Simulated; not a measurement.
# Structure of GaAsO₄

GaAsO₄ in the trigonal space group P3₁21; a = 4.998 Å and c = 11.434 Å. The picture shows the structure after relaxing cell and atoms with r²SCAN.

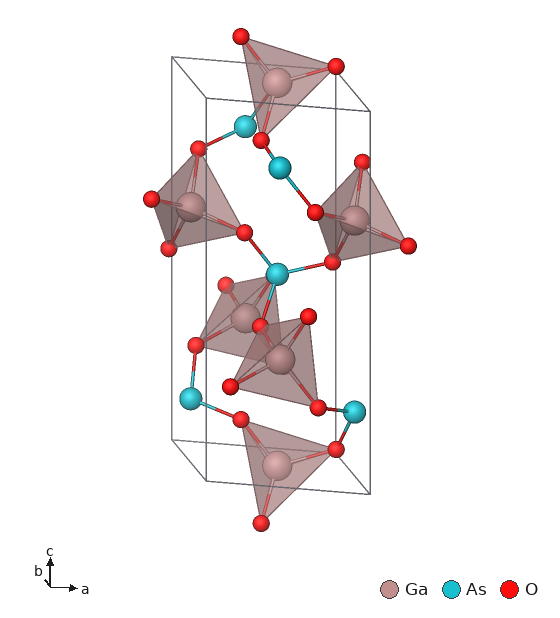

The Ga atoms sit inside the shaded polyhedra. Thin lines mark the conventional cell. Atoms beyond the cell are drawn where they complete the neighbours of those inside.

Each Ga has four O neighbours, 1.83–1.84 Å away, at the corners of a tetrahedron. Around each As lie four O, at the corners of a tetrahedron, 1.68 Å away. No two GaO₄ tetrahedra have an atom in common. No two AsO₄ tetrahedra have an atom in common. Each O is bound to one As and one Ga. The bonds link all atoms into one three-dimensional net.

The conventional cell holds 3 formula units in 247.4 Å³, which makes a density of 4.20 g/cm³. Whether GaAsO₄ takes this structure at room conditions isn't tested here.

Cost of the run (cell relaxation, r2SCAN, GaAsO4, 18 atoms, k-mesh 6×6×3, cutoff 500 eV): 1.8 min of wall time on 4 threads of Arm Neoverse V1, shared host.
